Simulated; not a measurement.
Ti₃O: geometry relaxation (part 1 of 2)

Ti₃O (slab, 4 atoms in the cell), computed with DFT PBE, scalar-relativistic, plane waves, PAW, PAW set soft_1, no spin polarisation.

The structure derives from an entry of the Crystallography Open Database. The input holds or restrains some coordinates. Forces given for the steps count only the free coordinates.

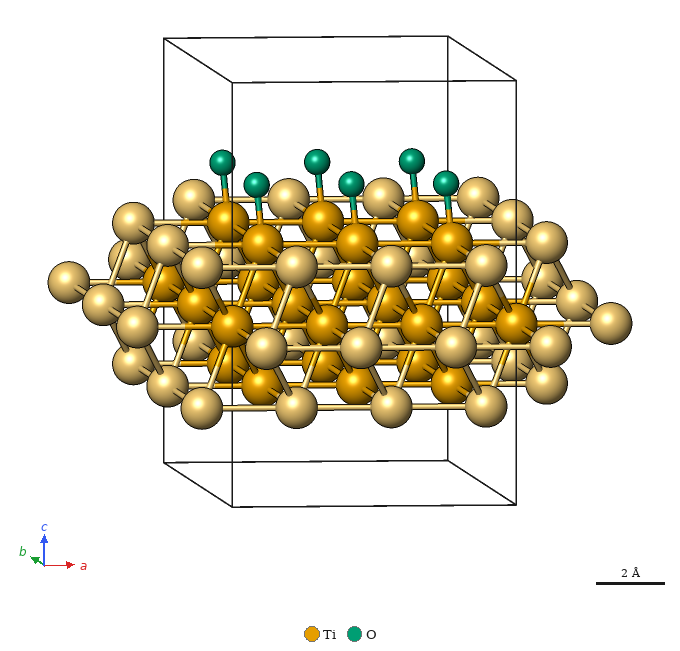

Figure 1. The starting structure (ball-and-stick view of the 3 × 2 repeat of the cell, with the vacuum cut short, seen slightly off an axis; neighbours outside the cell are drawn fainter). An atom can appear more than once, as a periodic image.

Input
```yaml
crystal:
  lattice:
    - [2.8192036097, 0.0, 0.0]
    - [-0.9397345366, 2.6579706532, 0.0]
    - [0.0, 0.0, 19.8263781265]
  atoms:
    - { symbol: Ti, position: [0.5, 0.5, 0.201751423] }
    - { symbol: Ti, position: [0.0, 0.0, 0.3111714395] }
    - { symbol: Ti, position: [0.5, 0.5, 0.4199646589] }
    - { symbol: O, position: [0.5, 0.6666666667, 0.5067177708] }
basis:
  ecutwfc: 420
kpoints:
  mp_grid: { grid: [10, 10, 1] }
hamiltonian:
  xc: pbe
  pseudopotentials: { kind: paw, paw: { folder: soft_1 } }
scf:
  occupations: { method: gaussian, width: 0.1 }
output:
  forces: true
  eigenvalues: true
relax:
  adjacent_minimum: "off"
  f_tol: 0.025
  max_steps: 16
  constraints: [{ sites: [0, 1, 2] }, { sites: [3], fix: xy }]
efield:
  axis: 3
  dipole_correction: true
  ramp_width: 0.04
```

Hardware: 1 thread of Arm Neoverse V1, 24 GiB of memory available, shared host.

Launch command:
```bash
dft run input.yaml --threads 1 --pin off --max-ram 3072MiB --backend cpu --events-out ev --progress --plain --runs-dir out
```

Log
```
Engine: dft, aarch64-unknown-linux-gnu
Pseudopotentials: kind: paw
Pseudopotential: Ti, paw, valence charge 12, recommended cutoff 420 eV (normal), [file]
Pseudopotential: O, paw, valence charge 6, recommended cutoff 420 eV (normal), [file]
Functional definition: PBE
  parameter kappa = 0.804
  parameter beta = 0.06672455060314922
  exchange = pbe_x(kappa = kappa, mu = beta*pi^2/3)
  correlation = pbe_c(beta = beta)
Crystal: 4 atoms, lattice volume = 148.566 Å³
Basis set: ecut = 420 eV, 2913 PW (Γ), exchange–correlation on 40×40×270 points (8 copies of the dense FFT grid, shifted against one another)
Bands: 26, of which v1, the nominal top of the filled ones, is band 21 counted from 1 (20 counted from 0)
Symmetry: 1 space group operations
Space group: P1 (ITA 1), of the structure as read, at distance tolerance 5.3e-5 Å
k-points: 52 of 100 (time reversal used)
Non-local potential: Ti, projectors of the file, l = 0: 3, l = 1: 2, l = 2: 3, l = 3: 1
Non-local potential: O, projectors of the file, l = 0: 2, l = 1: 2, l = 2: 1
PAW form: soft (Blöchl's): semilocal exchange-correlation on the pseudo side does not see the compensation charge
PAW one-centre angular grid: Ti, 590 points (default); XC on 64 Gauss nodes
PAW one-centre angular grid: O, 110 points (default); XC on 64 Gauss nodes
Initial density: superposition of atomic densities (neutral atoms: chi_scale 0, normalization atom)
Initial wavefunctions: pseudopotential atomic-orbital guess
Functional: x = pbe(κ = 0.804, μ = 0.2195149727645171), c = pbe(β = 0.06672455060314922)
SCF iter   1: F=—  HF=-8068.331816 eV  |F-HF|=—  |Δ(HF+E_count)|=         —  Δρ=8.90e-2  dr2=5.82e1  ethr=3.10e-3  p=-0.000 e·Å  D=-4.20e-8 V/Å  ΔV_dip=0.00 eV  dr2_dipole=2.29e1  V_vac-E_F(+/−)=8.70/8.70 eV  ⟨swp⟩=7.7  Hψ=6720  notcnv=0
efield: sawtooth ramp at fractional position 0.8342 (placed from the atoms, in the widest stretch of the axis that holds none; the zero of the levels goes with the place), width 0.0400; the density the first Hamiltonian is built on has a dipole p = -0.000 e·Å; the dipole correction subtracts the counter field D = -4.20e-8 V/Å, which shifts the + side's vacuum level by +0.00 eV against the − side's; the planar-averaged density in the ramp window peaks in size at 1.5e-7 e/Å³
preconditioner: auto → LDOS  [metal: Δε(μ)=0.034 eV  Ē_g=5.640 eV  σ=0.100 eV  W_gap=0.19  n_scr=12 (ndim 8)  ℏωp=12.9 eV  f_vac=0.520  D(μ)=3.86/eV (n_scr^D=12)  β→1.0]
SCF iter   2: F=—  HF=-8086.682222 eV  |F-HF|=—  |Δ(HF+E_count)|=    1.84e1  Δρ=2.58e-1  dr2=8.16e2  ethr=3.10e-3  p=-0.678 e·Å  D=-8.25e-1 V/Å  ΔV_dip=16.37 eV  dr2_dipole=6.96e2  V_vac-E_F(+/−)=12.48/-3.88 eV  ⟨swp⟩=15.2  Hψ=11027  notcnv=0  defer=47  recentre
SCF iter   3: F=—  HF=-8065.849473 eV  |F-HF|=—  |Δ(HF+E_count)|=    2.08e1  Δρ=5.74e-2  dr2=3.11e1  ethr=3.10e-3  p=-0.066 e·Å  D=-8.07e-2 V/Å  ΔV_dip=1.60 eV  dr2_dipole=1.40e1  V_vac-E_F(+/−)=8.85/7.30 eV  ⟨swp⟩=8.0  Hψ=6506  notcnv=0  defer=10
SCF iter   4: F=—  HF=-8064.637376 eV  |F-HF|=—  |Δ(HF+E_count)|=    1.21e0  Δρ=2.17e-2  dr2=2.26e0  ethr=3.10e-3  p=0.101 e·Å  D=1.23e-1 V/Å  ΔV_dip=-2.43 eV  dr2_dipole=1.38e0  V_vac-E_F(+/−)=8.75/11.13 eV  ⟨swp⟩=6.6  Hψ=3564  notcnv=0  defer=16
SCF iter   5: F=—  HF=-8064.385856 eV  |F-HF|=—  |Δ(HF+E_count)|=   2.52e-1  Δρ=8.79e-3  dr2=5.45e-1  ethr=3.10e-3  p=0.006 e·Å  D=7.06e-3 V/Å  ΔV_dip=-0.14 eV  dr2_dipole=3.92e-1  V_vac-E_F(+/−)=8.99/9.09 eV  ⟨swp⟩=2.3  Hψ=1940  notcnv=0  defer=10
SCF iter   6: F=—  HF=-8064.277047 eV  |F-HF|=—  |Δ(HF+E_count)|=   1.09e-1  Δρ=1.04e-2  dr2=8.94e-1  ethr=1.30e-3  p=-0.101 e·Å  D=-1.23e-1 V/Å  ΔV_dip=2.44 eV  dr2_dipole=6.89e-1  V_vac-E_F(+/−)=8.97/6.51 eV  ⟨swp⟩=3.4  Hψ=2202  notcnv=0  defer=7
SCF iter   7: F=—  HF=-8064.236323 eV  |F-HF|=—  |Δ(HF+E_count)|=   4.07e-2  Δρ=3.45e-3  dr2=4.96e-2  ethr=1.30e-3  p=-0.136 e·Å  D=-1.66e-1 V/Å  ΔV_dip=3.28 eV  dr2_dipole=6.20e-3  V_vac-E_F(+/−)=9.12/5.82 eV  ⟨swp⟩=2.4  Hψ=1960  notcnv=0  defer=6
SCF iter   8: F=—  HF=-8064.226028 eV  |F-HF|=—  |Δ(HF+E_count)|=   1.03e-2  Δρ=1.89e-3  dr2=5.23e-2  ethr=1.18e-4  p=-0.190 e·Å  D=-2.31e-1 V/Å  ΔV_dip=4.58 eV  dr2_dipole=9.87e-3  V_vac-E_F(+/−)=9.14/4.56 eV  ⟨swp⟩=2.3  Hψ=2196  notcnv=0  defer=2
SCF iter   9: F=—  HF=-8064.224580 eV  |F-HF|=—  |Δ(HF+E_count)|=   1.45e-3  Δρ=7.79e-4  dr2=5.04e-3  ethr=1.18e-4  p=-0.210 e·Å  D=-2.56e-1 V/Å  ΔV_dip=5.07 eV  dr2_dipole=9.02e-4  V_vac-E_F(+/−)=9.16/4.09 eV  ⟨swp⟩=1.3  Hψ=1397  notcnv=0  defer=2
SCF iter  10: F=—  HF=-8064.225326 eV  |F-HF|=—  |Δ(HF+E_count)|=   7.46e-4  Δρ=3.54e-4  dr2=3.84e-4  ethr=1.20e-5  p=-0.205 e·Å  D=-2.50e-1 V/Å  ΔV_dip=4.96 eV  dr2_dipole=6.14e-5  V_vac-E_F(+/−)=9.16/4.20 eV  ⟨swp⟩=2.0  Hψ=1768  notcnv=0  defer=2
SCF iter  11: F=—  HF=-8064.225417 eV  |F-HF|=—  |Δ(HF+E_count)|=   9.12e-5  Δρ=1.65e-4  dr2=2.43e-4  ethr=9.14e-7  p=-0.204 e·Å  D=-2.49e-1 V/Å  ΔV_dip=4.93 eV  dr2_dipole=1.44e-4  V_vac-E_F(+/−)=9.16/4.23 eV  ⟨swp⟩=2.4  Hψ=1834  notcnv=0  defer=2
SCF iter  12: F=-8064.225505 eV  HF=-8064.225489 eV  |F-HF|=1.60e-5  |Δ(HF+E_count)|=   7.12e-5  Δρ=6.31e-5  dr2=4.86e-6  ethr=3.72e-8  p=-0.203 e·Å  D=-2.48e-1 V/Å  ΔV_dip=4.91 eV  dr2_dipole=2.13e-7  V_vac-E_F(+/−)=9.15/4.24 eV  ⟨swp⟩=13.5  Hψ=9405  notcnv=0
SCF 1 converged in 12 iterations: F = -8064.225505 eV  dr2 = 4.86e-6
  greatest PAW one-centre occupation: 0.999 electrons in one spin orbital (limit 2), on the Ti atom at site 1 (counted from 0), in its partial waves of l = 0
relax step   1: F+E_penalty+E_count = -8064.22550469 eV  Δ(F+E_penalty+E_count) = +0.000e0 eV  max|allowed force component| = 4.488e0 eV/Å  Δτ_max = 0.0000 Å  (12 SCF iters, dr2 threshold 1.56e-5 eV, accepted)
Initial density: handed on by an earlier stage of this run
Initial wavefunctions: those handed on with the density
iter 1 solved again at ethr=3.68e-4 eV; its pass at ethr=3.10e-3 eV (dr2=1.54e-1 eV) is discarded
SCF iter   1: F=—  HF=-8064.615964 eV  |F-HF|=—  |Δ(HF+E_count)|=         —  Δρ=7.74e-3  dr2=1.66e-1  ethr=3.68e-4  p=-0.203 e·Å  D=-2.48e-1 V/Å  ΔV_dip=4.91 eV  dr2_dipole=1.70e-2  V_vac-E_F(+/−)=9.16/4.25 eV  ⟨swp⟩=1.7  Hψ=4976  notcnv=0  defer=3
efield: sawtooth ramp at fractional position 0.8342 (handed on by an earlier solve), width 0.0400; the density the first Hamiltonian is built on has a dipole p = -0.203 e·Å; the dipole correction subtracts the counter field D = -2.48e-1 V/Å, which shifts the + side's vacuum level by +4.91 eV against the − side's; the planar-averaged density in the ramp window peaks in size at 6.5e-6 e/Å³
preconditioner: auto → LDOS  [metal: Δε(μ)=0.021 eV  Ē_g=4.551 eV  σ=0.100 eV  W_gap=0.12  n_scr=12 (ndim 8)  ℏωp=12.9 eV  f_vac=0.540  D(μ)=8.32/eV (n_scr^D=94)  β→1.0]
SCF iter   2: F=—  HF=-8064.606434 eV  |F-HF|=—  |Δ(HF+E_count)|=   9.53e-3  Δρ=4.46e-3  dr2=6.33e-2  ethr=3.68e-4  p=-0.175 e·Å  D=-2.13e-1 V/Å  ΔV_dip=4.22 eV  dr2_dipole=9.06e-3  V_vac-E_F(+/−)=8.46/4.24 eV  ⟨swp⟩=2.9  Hψ=2328  notcnv=0  defer=3
SCF iter   3: F=—  HF=-8064.599080 eV  |F-HF|=—  |Δ(HF+E_count)|=   7.35e-3  Δρ=2.77e-3  dr2=2.27e-2  ethr=1.51e-4  p=-0.190 e·Å  D=-2.31e-1 V/Å  ΔV_dip=4.58 eV  dr2_dipole=4.37e-5  V_vac-E_F(+/−)=8.83/4.25 eV  ⟨swp⟩=2.0  Hψ=2024  notcnv=0  defer=3
SCF iter   4: F=—  HF=-8064.597681 eV  |F-HF|=—  |Δ(HF+E_count)|=   1.40e-3  Δρ=6.01e-4  dr2=1.60e-3  ethr=5.40e-5  p=-0.190 e·Å  D=-2.31e-1 V/Å  ΔV_dip=4.58 eV  dr2_dipole=2.52e-4  V_vac-E_F(+/−)=8.82/4.24 eV  ⟨swp⟩=2.0  Hψ=1648  notcnv=0  defer=3
SCF iter   5: F=—  HF=-8064.597466 eV  |F-HF|=—  |Δ(HF+E_count)|=   2.14e-4  Δρ=3.38e-4  dr2=4.25e-4  ethr=3.82e-6  p=-0.189 e·Å  D=-2.30e-1 V/Å  ΔV_dip=4.56 eV  dr2_dipole=6.34e-6  V_vac-E_F(+/−)=8.81/4.24 eV  ⟨swp⟩=2.0  Hψ=1808  notcnv=0  defer=3
SCF iter   6: F=-8064.597435 eV  HF=-8064.597445 eV  |F-HF|=1.07e-5  |Δ(HF+E_count)|=   2.10e-5  Δρ=7.07e-5  dr2=1.51e-5  ethr=2.38e-7  p=-0.189 e·Å  D=-2.30e-1 V/Å  ΔV_dip=4.56 eV  dr2_dipole=2.84e-7  V_vac-E_F(+/−)=8.80/4.24 eV  ⟨swp⟩=8.0  Hψ=6455  notcnv=0
SCF 2 converged in 6 iterations: F = -8064.597435 eV  dr2 = 1.51e-5
relax step   2: F+E_penalty+E_count = -8064.59743451 eV  Δ(F+E_penalty+E_count) = -3.719e-1 eV  max|allowed force component| = 2.433e0 eV/Å  Δτ_max = 0.1036 Å  (6 SCF iters, dr2 threshold 1.00e-4 eV, accepted)
iter 1 solved again at ethr=5.16e-4 eV; its pass at ethr=3.10e-3 eV (dr2=2.17e-1 eV) is discarded
SCF iter   1: F=—  HF=-8064.693934 eV  |F-HF|=—  |Δ(HF+E_count)|=         —  Δρ=8.79e-3  dr2=2.26e-1  ethr=5.16e-4  p=-0.189 e·Å  D=-2.30e-1 V/Å  ΔV_dip=4.56 eV  dr2_dipole=5.24e-4  V_vac-E_F(+/−)=8.81/4.25 eV  ⟨swp⟩=1.7  Hψ=5072  notcnv=0  defer=3
efield: sawtooth ramp at fractional position 0.8342 (handed on by an earlier solve), width 0.0400; the density the first Hamiltonian is built on has a dipole p = -0.189 e·Å; the dipole correction subtracts the counter field D = -2.30e-1 V/Å, which shifts the + side's vacuum level by +4.56 eV against the − side's; the planar-averaged density in the ramp window peaks in size at 5.9e-6 e/Å³
preconditioner: auto → LDOS  [metal: Δε(μ)=0.022 eV  Ē_g=4.779 eV  σ=0.100 eV  W_gap=0.12  n_scr=12 (ndim 8)  ℏωp=12.9 eV  f_vac=0.545  D(μ)=8.17/eV (n_scr^D=88)  β→1.0]
SCF iter   2: F=—  HF=-8064.690630 eV  |F-HF|=—  |Δ(HF+E_count)|=   3.30e-3  Δρ=8.40e-3  dr2=2.12e-1  ethr=5.16e-4  p=-0.142 e·Å  D=-1.73e-1 V/Å  ΔV_dip=3.44 eV  dr2_dipole=1.95e-2  V_vac-E_F(+/−)=7.68/4.24 eV  ⟨swp⟩=3.2  Hψ=2504  notcnv=0  defer=3
SCF iter   3: F=—  HF=-8064.664423 eV  |F-HF|=—  |Δ(HF+E_count)|=   2.62e-2  Δρ=2.17e-3  dr2=1.36e-2  ethr=5.05e-4  p=-0.163 e·Å  D=-1.99e-1 V/Å  ΔV_dip=3.94 eV  dr2_dipole=6.01e-4  V_vac-E_F(+/−)=8.19/4.25 eV  ⟨swp⟩=2.0  Hψ=2243  notcnv=0  defer=3
SCF iter   4: F=—  HF=-8064.663512 eV  |F-HF|=—  |Δ(HF+E_count)|=   9.11e-4  Δρ=5.02e-4  dr2=1.86e-3  ethr=3.24e-5  p=-0.164 e·Å  D=-2.00e-1 V/Å  ΔV_dip=3.97 eV  dr2_dipole=5.93e-4  V_vac-E_F(+/−)=8.21/4.25 eV  ⟨swp⟩=2.0  Hψ=1821  notcnv=0  defer=3
SCF iter   5: F=—  HF=-8064.663463 eV  |F-HF|=—  |Δ(HF+E_count)|=   4.91e-5  Δρ=2.45e-4  dr2=1.58e-4  ethr=4.43e-6  p=-0.164 e·Å  D=-2.00e-1 V/Å  ΔV_dip=3.96 eV  dr2_dipole=4.77e-6  V_vac-E_F(+/−)=8.21/4.25 eV  ⟨swp⟩=2.0  Hψ=1731  notcnv=0  defer=3
SCF iter   6: F=-8064.663450 eV  HF=-8064.663455 eV  |F-HF|=4.97e-6  |Δ(HF+E_count)|=   7.40e-6  Δρ=5.05e-5  dr2=6.82e-6  ethr=2.38e-7  p=-0.164 e·Å  D=-2.00e-1 V/Å  ΔV_dip=3.96 eV  dr2_dipole=4.92e-7  V_vac-E_F(+/−)=8.21/4.25 eV  ⟨swp⟩=7.7  Hψ=6477  notcnv=0
SCF 3 converged in 6 iterations: F = -8064.663450 eV  dr2 = 6.82e-6
relax step   3: F+E_penalty+E_count = -8064.66345021 eV  Δ(F+E_penalty+E_count) = -6.602e-2 eV  max|allowed force component| = 1.529e0 eV/Å  Δτ_max = 0.1038 Å  (6 SCF iters, dr2 threshold 1.00e-4 eV, accepted)
SCF iter   1: F=—  HF=-8064.693160 eV  |F-HF|=—  |Δ(HF+E_count)|=         —  Δρ=3.52e-3  dr2=4.07e-2  ethr=6.00e-4  p=-0.164 e·Å  D=-2.00e-1 V/Å  ΔV_dip=3.96 eV  dr2_dipole=1.40e-3  V_vac-E_F(+/−)=8.21/4.25 eV  ⟨swp⟩=2.0  Hψ=2811  notcnv=0  defer=1
efield: sawtooth ramp at fractional position 0.8342 (handed on by an earlier solve), width 0.0400; the density the first Hamiltonian is built on has a dipole p = -0.164 e·Å; the dipole correction subtracts the counter field D = -2.00e-1 V/Å, which shifts the + side's vacuum level by +3.96 eV against the − side's; the planar-averaged density in the ramp window peaks in size at 6.1e-6 e/Å³
preconditioner: auto → LDOS  [metal: Δε(μ)=0.026 eV  Ē_g=4.726 eV  σ=0.100 eV  W_gap=0.14  n_scr=12 (ndim 8)  ℏωp=12.9 eV  f_vac=0.543  D(μ)=7.99/eV (n_scr^D=88)  β→1.0]
SCF iter   2: F=—  HF=-8064.694893 eV  |F-HF|=—  |Δ(HF+E_count)|=   1.73e-3  Δρ=4.74e-3  dr2=6.75e-2  ethr=9.69e-5  p=-0.182 e·Å  D=-2.21e-1 V/Å  ΔV_dip=4.39 eV  dr2_dipole=5.24e-3  V_vac-E_F(+/−)=8.64/4.25 eV  ⟨swp⟩=2.0  Hψ=2397  notcnv=0  defer=4
SCF iter   3: F=—  HF=-8064.688770 eV  |F-HF|=—  |Δ(HF+E_count)|=   6.12e-3  Δρ=1.26e-3  dr2=3.66e-3  ethr=9.69e-5  p=-0.174 e·Å  D=-2.12e-1 V/Å  ΔV_dip=4.20 eV  dr2_dipole=4.55e-5  V_vac-E_F(+/−)=8.45/4.25 eV  ⟨swp⟩=2.0  Hψ=1953  notcnv=0  defer=4
SCF iter   4: F=—  HF=-8064.688426 eV  |F-HF|=—  |Δ(HF+E_count)|=   3.43e-4  Δρ=1.51e-4  dr2=1.57e-4  ethr=8.72e-6  p=-0.173 e·Å  D=-2.11e-1 V/Å  ΔV_dip=4.19 eV  dr2_dipole=4.58e-5  V_vac-E_F(+/−)=8.43/4.25 eV  ⟨swp⟩=2.8  Hψ=1741  notcnv=0  defer=2
SCF iter   5: F=—  HF=-8064.688413 eV  |F-HF|=—  |Δ(HF+E_count)|=   1.30e-5  Δρ=1.01e-4  dr2=1.67e-5  ethr=2.38e-7  p=-0.173 e·Å  D=-2.11e-1 V/Å  ΔV_dip=4.19 eV  dr2_dipole=8.71e-8  V_vac-E_F(+/−)=8.44/4.25 eV  ⟨swp⟩=7.1  Hψ=6649  notcnv=0
SCF iter   6: F=-8064.688410 eV  HF=-8064.688412 eV  |F-HF|=2.01e-6  |Δ(HF+E_count)|=   1.25e-6  Δρ=3.17e-5  dr2=2.39e-6  ethr=3.98e-8  p=-0.173 e·Å  D=-2.11e-1 V/Å  ΔV_dip=4.19 eV  dr2_dipole=2.26e-10  V_vac-E_F(+/−)=8.43/4.25 eV  ⟨swp⟩=5.4  Hψ=4239  notcnv=0
SCF 4 converged in 6 iterations: F = -8064.688410 eV  dr2 = 2.39e-6
relax step   4: F+E_penalty+E_count = -8064.68841001 eV  Δ(F+E_penalty+E_count) = -2.496e-2 eV  max|allowed force component| = 4.365e-2 eV/Å  Δτ_max = 0.0347 Å  (6 SCF iters, dr2 threshold 1.00e-4 eV, accepted)
iter 1 solved again at ethr=5.73e-9 eV; its pass at ethr=3.10e-3 eV (dr2=2.41e-6 eV) is discarded
```
